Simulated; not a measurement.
**Run report: WS₂, single-point calculation**

WS₂ (slab, 3 atoms in the cell), computed with DFT PBE, spin-orbit coupling, plane waves, PAW; levels and slopes on a dense k mesh at the converged density.

The structure derives from an entry of the Crystallography Open Database. Figures and captions count atoms from 1; the log counts them from 0 in places.

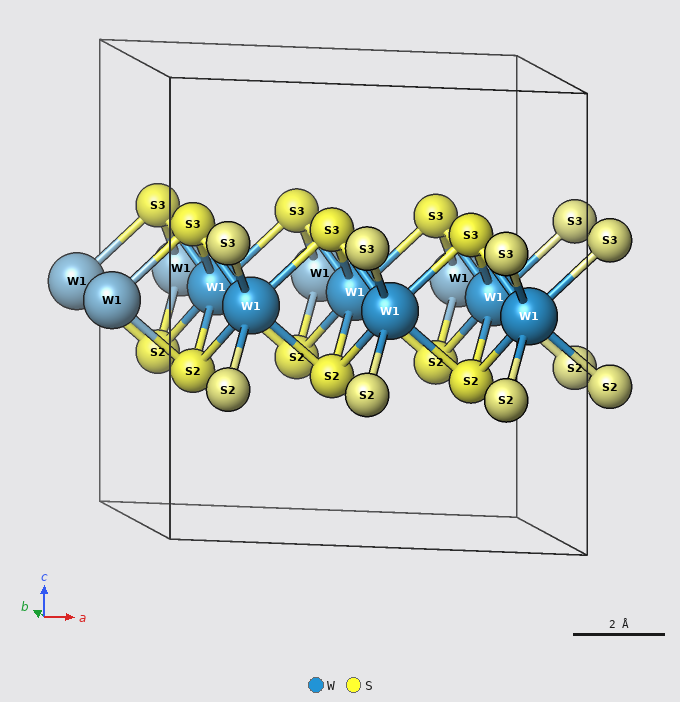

The structure (ball-and-stick view of the 3 × 2 repeat of the cell, with the vacuum cut short, seen slightly off an axis; neighbours outside the cell are drawn fainter; atoms are numbered from 1 in the order of the input). Near neighbours in the crystal (not all of them lie inside the picture): W has 6 S at 2.45 Å; S has 3 W at 2.45 Å.

## The input
```yaml
crystal:
  lattice:
    - [3.17999966, 0.0, 0.0]
    - [-1.58999983, 2.75396049, 0.0]
    - [0.0, 0.0, 16.25]
  atoms:
    - { symbol: W, position: [0.66666667, 0.33333333, 0.5] }
    - { symbol: S, position: [0.33333333, 0.66666667, 0.4] }
    - { symbol: S, position: [0.33333333, 0.66666667, 0.6] }
basis:
  ecutwfc: 420
kpoints:
  mp_grid: { grid: [24, 24, 1] }
hamiltonian:
  xc: pbe
scf:
  occupations: { method: gaussian, width: 0.05 }
output:
  forces: true
  eigenvalues: true
  eigenstates:
    nscf_kmesh: { grid: [60, 60, 1] }
    top_band: c12
    de_dk: true
    localisation: true
checkpoint:
  write: ck
  compress: false
  write_wavefunctions: false
  write_every: 100000
magnetization:
  noncollinear: true
  spin_orbit: true
```

Run on 2 threads of Intel Xeon @ 2.50GHz (Skylake/Cascade Lake), 32 GiB of memory available, shared host.

Launched with:
```bash
dft run input.yaml --threads 2 --pin off --max-ram 5120MiB --backend cpu --events-out ev --progress --plain --runs-dir out
```

## The program's output
```
Engine: dft, x86_64-unknown-linux-gnu
Pseudopotentials: kind: paw_fr
Pseudopotential: W, paw_fr, valence charge 14, recommended cutoff 420 eV (normal), W.paw#standard-fr
Pseudopotential: S, paw_fr, valence charge 6, recommended cutoff 420 eV (normal), S.paw#standard-fr
Functional definition: PBE
  parameter kappa = 0.804
  parameter beta = 0.06672455060314922
  exchange = pbe_x(kappa = kappa, mu = beta*pi^2/3)
  correlation = pbe_c(beta = beta)
non-collinear run that drives no moment, with spin-orbit: no starting moment large enough to seed its density (crystal.atoms[].spin), no starting occupations that ask for one, no magnetisation constraint and no magnetic field, so the semilocal B_xc is pinned to zero
Crystal: 3 atoms, lattice volume = 142.311 Å³
Basis set: ecut = 420 eV, 2791 PW (Γ), exchange–correlation on 48×48×240 points (8 copies of the dense FFT grid, shifted against one another)
Bands: 34, of which v1, the nominal top of the filled ones, is band 26 counted from 1 (25 counted from 0)
Symmetry: 12 space group operations + 12 with time reversal
Magnetic group: BNS 187.210 (UNI 1440), of the structure as read, at distance tolerance 5.2e-5 Å
k-points: 61 of 576 (time reversal used)
Projection manifold: j_resolved (fully-relativistic pseudo-atomic orbitals)
Non-local potential: W, projectors of the file, l = 0: 3, l = 1: 4, l = 2: 4, l = 3: 2
Non-local potential: S, projectors of the file, l = 0: 2, l = 1: 4, l = 2: 4
PAW form: soft (Blöchl's): semilocal exchange-correlation on the pseudo side does not see the compensation charge
PAW one-centre angular grid: W, 590 points (default); XC on 64 Gauss nodes
PAW one-centre angular grid: S, 110 points (default); XC on 64 Gauss nodes
Initial density: superposition of atomic densities (neutral atoms: chi_scale 0, normalization atom)
Initial wavefunctions: pseudopotential atomic-orbital guess
Functional: x = pbe(κ = 0.804, μ = 0.2195149727645171), c = pbe(β = 0.06672455060314922)
SCF iter   1: F=—  HF=-12216.391013 eV  |F-HF|=—  |Δ(HF+E_count)|=         —  Δρ=2.88e-2  dr2=1.35e0  dr2_m=0.00e0 (ungated)  ethr=3.10e-3  |M|=0.00e0 ∫|m|=0.00e0 μB  |m|>n=0.0e0 m-floor=0.0e0 τ_xc=0.0e0  β_m=0.30  ⟨swp⟩=12.0  Hψ=13549  notcnv=0
preconditioner: auto → none  [insulator: Δε(μ)=1.524 eV  Ē_g=8.841 eV  σ=0.050 eV  W_gap=1.00  n_scr=10 (ndim 8)  ℏωp=13.2 eV  f_vac=0.577  D(μ)=0.00/eV (n_scr^D=0)  ε∞_Penn≈3.2]
SCF iter   2: F=—  HF=-12216.049231 eV  |F-HF|=—  |Δ(HF+E_count)|=   3.42e-1  Δρ=1.48e-2  dr2=3.25e-1  dr2_m=0.00e0 (ungated)  ethr=3.10e-3  |M|=0.00e0 ∫|m|=0.00e0 μB  |m|>n=0.0e0 m-floor=0.0e0 τ_xc=0.0e0  β_m=0.37  ⟨swp⟩=2.2  Hψ=3742  notcnv=0  defer=148
SCF iter   3: F=—  HF=-12216.039633 eV  |F-HF|=—  |Δ(HF+E_count)|=   9.60e-3  Δρ=1.10e-2  dr2=3.39e-1  dr2_m=0.00e0 (ungated)  ethr=1.25e-3  |M|=0.00e0 ∫|m|=0.00e0 μB  |m|>n=0.0e0 m-floor=0.0e0 τ_xc=0.0e0  β_m=0.31  ⟨swp⟩=2.9  Hψ=3365  notcnv=0  defer=148
SCF iter   4: F=—  HF=-12215.994452 eV  |F-HF|=—  |Δ(HF+E_count)|=   4.52e-2  Δρ=5.68e-3  dr2=2.48e-2  dr2_m=0.00e0 (ungated)  ethr=1.25e-3  |M|=0.00e0 ∫|m|=0.00e0 μB  |m|>n=0.0e0 m-floor=0.0e0 τ_xc=0.0e0  β_m=0.47  ⟨swp⟩=2.4  Hψ=3083  notcnv=0  defer=146
SCF iter   5: F=—  HF=-12215.993017 eV  |F-HF|=—  |Δ(HF+E_count)|=   1.44e-3  Δρ=6.47e-4  dr2=3.95e-4  dr2_m=0.00e0 (ungated)  ethr=9.53e-5  |M|=0.00e0 ∫|m|=0.00e0 μB  |m|>n=0.0e0 m-floor=0.0e0 τ_xc=0.0e0  β_m=0.54  ⟨swp⟩=2.1  Hψ=3244  notcnv=0  defer=146
SCF iter   6: F=—  HF=-12215.993076 eV  |F-HF|=—  |Δ(HF+E_count)|=   5.88e-5  Δρ=1.71e-4  dr2=1.89e-5  dr2_m=0.00e0 (ungated)  ethr=1.52e-6  |M|=0.00e0 ∫|m|=0.00e0 μB  |m|>n=0.0e0 m-floor=0.0e0 τ_xc=0.0e0  β_m=0.64  ⟨swp⟩=2.5  Hψ=3827  notcnv=0  defer=146
SCF iter   7: F=—  HF=-12215.993080 eV  |F-HF|=—  |Δ(HF+E_count)|=   4.35e-6  Δρ=3.70e-5  dr2=7.45e-7  dr2_m=0.00e0 (ungated)  ethr=7.27e-8  |M|=0.00e0 ∫|m|=0.00e0 μB  |m|>n=0.0e0 m-floor=0.0e0 τ_xc=0.0e0  β_m=0.68  ⟨swp⟩=2.1  Hψ=3090  notcnv=0  defer=146
SCF iter   8: F=—  HF=-12215.993027 eV  |F-HF|=—  |Δ(HF+E_count)|=   5.34e-5  Δρ=4.59e-6  dr2=1.95e-8  dr2_m=0.00e0 (ungated)  ethr=2.87e-9  |M|=0.00e0 ∫|m|=0.00e0 μB  |m|>n=0.0e0 m-floor=0.0e0 τ_xc=0.0e0  β_m=0.68  ⟨swp⟩=2.3  Hψ=3633  notcnv=0  defer=146
SCF iter   9: F=—  HF=-12215.993027 eV  |F-HF|=—  |Δ(HF+E_count)|=   2.55e-9  Δρ=9.59e-7  dr2=4.65e-10  dr2_m=0.00e0 (ungated)  ethr=7.49e-11  |M|=0.00e0 ∫|m|=0.00e0 μB  |m|>n=0.0e0 m-floor=0.0e0 τ_xc=0.0e0  β_m=0.73  ⟨swp⟩=2.9  Hψ=3774  notcnv=0  defer=146
SCF iter  10: F=—  HF=-12215.993027 eV  |F-HF|=—  |Δ(HF+E_count)|=  4.44e-10  Δρ=1.52e-7  dr2=1.39e-11  dr2_m=0.00e0 (ungated)  ethr=1.79e-12  |M|=0.00e0 ∫|m|=0.00e0 μB  |m|>n=0.0e0 m-floor=0.0e0 τ_xc=0.0e0  β_m=0.80  ⟨swp⟩=2.0  Hψ=3520  notcnv=0  defer=146
SCF iter  11: F=-12215.993027 eV  HF=-12215.993027 eV  |F-HF|=3.64e-12  |Δ(HF+E_count)|=  2.55e-11  Δρ=2.33e-8  dr2=6.99e-13  dr2_m=0.00e0 (ungated)  ethr=1.00e-12  |M|=0.00e0 ∫|m|=0.00e0 μB  |m|>n=0.0e0 m-floor=0.0e0 τ_xc=0.0e0  ⟨swp⟩=15.3  Hψ=12295  notcnv=0
SCF 1 converged in 11 iterations: F = -12215.993027 eV  dr2 = 6.99e-13
  greatest PAW one-centre occupation: 1.000 electrons in one spin orbital (limit 2), on the W atom at site 0 (counted from 0), in its partial waves of l = 0
```

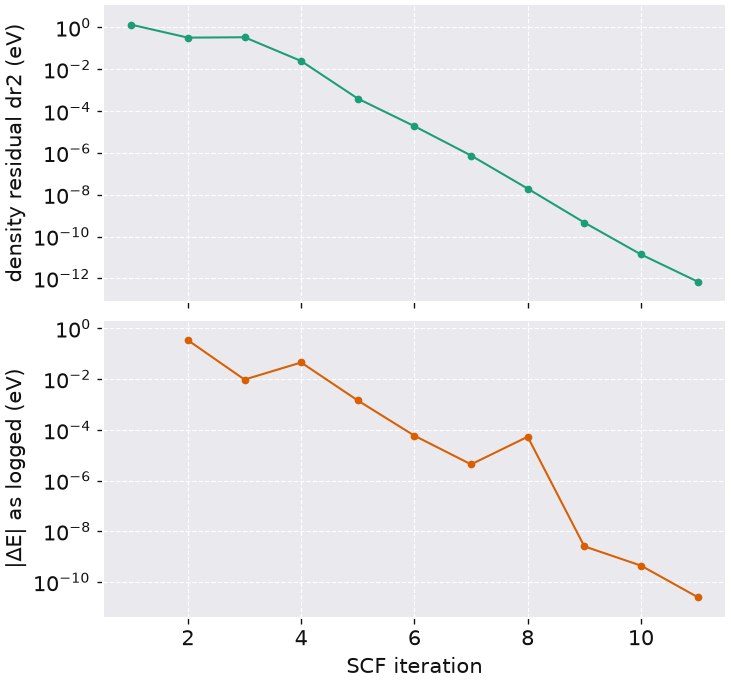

Convergence of the self-consistent field: density residual dr2 and size of the energy change against the SCF iteration. The residual falls almost steadily, with no more than small rises.

```
NSCF: frozen V_eff on 331 k-points
SCF converged after 11 iterations
Magnetization: |M| = 0.0000 μB,  M = (+0.0000, +0.0000, +0.0000) μB
Absolute magnetization: 0.0000 μB (∫|m|)
  site 0: m = (+0.0000, +0.0000, +0.0000) μB, |m| = 0.0000 μB  (R = 1.01 Å)
  site 1: m = (+0.0000, +0.0000, +0.0000) μB, |m| = 0.0000 μB  (R = 1.01 Å)
  site 2: m = (+0.0000, +0.0000, +0.0000) μB, |m| = 0.0000 μB  (R = 1.01 Å)
Free energy (F): -12215.993027 eV
Harris-Foulkes:  -12215.993027 eV  (|F-HF|=3.64e-12)
Internal energy: -12215.993027 eV  (E = F + TS)
E sigma→0 (E₀):  -12215.993027 eV
Fermi energy:    1.583036 eV
--- Per-component energies (eV) ---
  E_band       = -459.422094
  E_kinetic    = 662.295996
  E_local      = -11432.603712  (includes V_loc(G=0)·N_el)
  E_nonlocal   = 52.274210
  E_hartree    = 5402.578214
  E_xc         = -460.434473
  E_vxc        = -413.029170  (∫ρ·V_xc dr)
  E_paw        = -9783.528813  (= ΣΔE_a)
  E_vpaw       = -133.515777  (= ΣTr[D̂ρ^β])
  E_aug_tail   = -0.000057  (compensation charges beyond the density's cutoff)
  E_ewald      = 3343.425610
  E_smearing   = -0.000000  (= −TS)
  E_closure    = 0.000000  (closes the sum)
  Σ components = -12215.993027   (vs F -12215.993027, Δ=0.00e0)
--- Forces (eV/Å), atoms counted from 1 ---
  atom   1  W      0.00000000    -0.00000000     0.00000000
  atom   2  S      0.00000000     0.00000000     0.93428508
  atom   3  S     -0.00000000     0.00000000    -0.93428508
  max |Σ_I F_I| component: 5.32e-17 eV/Å
--- Band table (eV; the first three rows and the last of 61) ---
  k-point 0: bands = ["-73.2484", "-73.2484", "-44.6359", "-44.6359", "-34.8947", "-34.8947", "-34.7406", "-34.7406", "-13.9431", "-13.9431", "-12.5145", "-12.5145", "-5.6397", "-5.6397", "-2.0758", "-2.0758", "-1.8138", "-1.8138", "-1.6268", "-1.6268", "-0.8843", "-0.8843", "-0.6529", "-0.6529", "0.3940", "0.3940", "3.3330", "3.3330", "3.3923", "3.3923", "3.5739", "3.5739", "3.6773", "3.6773"]
  k-point 1: bands = ["-73.2481", "-73.2481", "-44.6370", "-44.6370", "-34.8953", "-34.8953", "-34.7451", "-34.7451", "-13.9150", "-13.9150", "-12.5026", "-12.5026", "-5.6041", "-5.6041", "-2.1114", "-2.1114", "-1.8385", "-1.8385", "-1.6969", "-1.6969", "-0.8921", "-0.8921", "-0.6682", "-0.6682", "0.3848", "0.3848", "3.2777", "3.2777", "3.4018", "3.4018", "3.5266", "3.5266", "3.6801", "3.6801"]
  k-point 2: bands = ["-73.2473", "-73.2473", "-44.6401", "-44.6401", "-34.8973", "-34.8973", "-34.7581", "-34.7581", "-13.8316", "-13.8316", "-12.4671", "-12.4671", "-5.4996", "-5.4996", "-2.2817", "-2.2817", "-1.9364", "-1.9364", "-1.7690", "-1.7690", "-0.9729", "-0.9729", "-0.6881", "-0.6881", "0.3511", "0.3511", "3.1137", "3.1137", "3.3817", "3.3817", "3.4359", "3.4359", "3.7567", "3.7567"]
  k-point 60: bands = ["-73.2295", "-73.2295", "-44.7098", "-44.7023", "-35.0526", "-35.0124", "-34.9373", "-34.9238", "-11.6261", "-11.4982", "-11.4845", "-11.4449", "-4.9634", "-4.9119", "-4.6147", "-4.5746", "-3.9224", "-3.6175", "-3.2570", "-3.1374", "-2.6284", "-2.5818", "-1.9106", "-1.8401", "0.4425", "0.8566", "2.5417", "2.5916", "3.6936", "3.6957", "4.2864", "4.7009", "5.8417", "6.1114"]
```

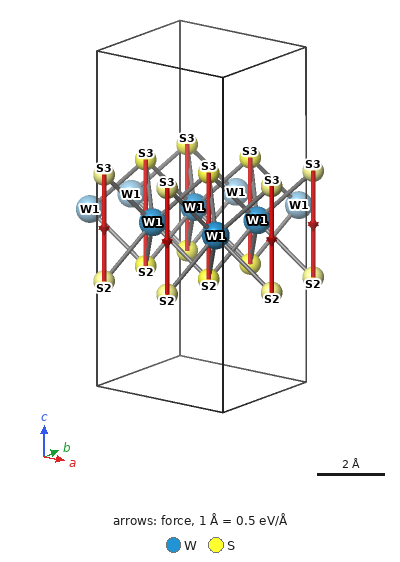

Forces on the atoms as red arrows (ball-and-stick view of the 2 × 2 repeat of the cell, with the vacuum cut short, seen slightly off an axis; neighbours outside the cell are drawn fainter; atoms are numbered from 1 in the order of the input). The largest act on S2, S3 (0.93 eV/Å). The geometry is not a stationary point of this energy.

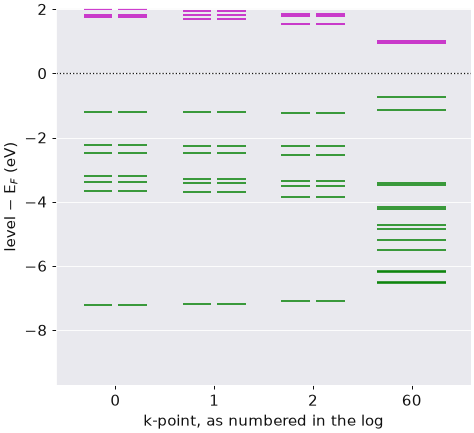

Kohn–Sham levels near the Fermi level (dotted) at the few k-points that the log prints; levels within 0.02 eV of each other stand side by side. Among these points the highest filled and lowest empty levels are 1.69 eV apart; the gap on the full mesh, 1.45 eV, has an edge at a point that isn't printed.

## Summary

- outcome: converged
- electrons treated: 26
- free energy: −12215.9930 eV
- Fermi energy: 1.583 eV
- gap on the k-point mesh: 1.45 eV
- net moment of the cell: 0.00 μB
- integrated absolute moment: 0.00 μB
- largest force (length of the vector): 0.934 eV/Å
- wall time: 4 min (CPU time 7.8 min)
- peak memory: 1.9 GiB
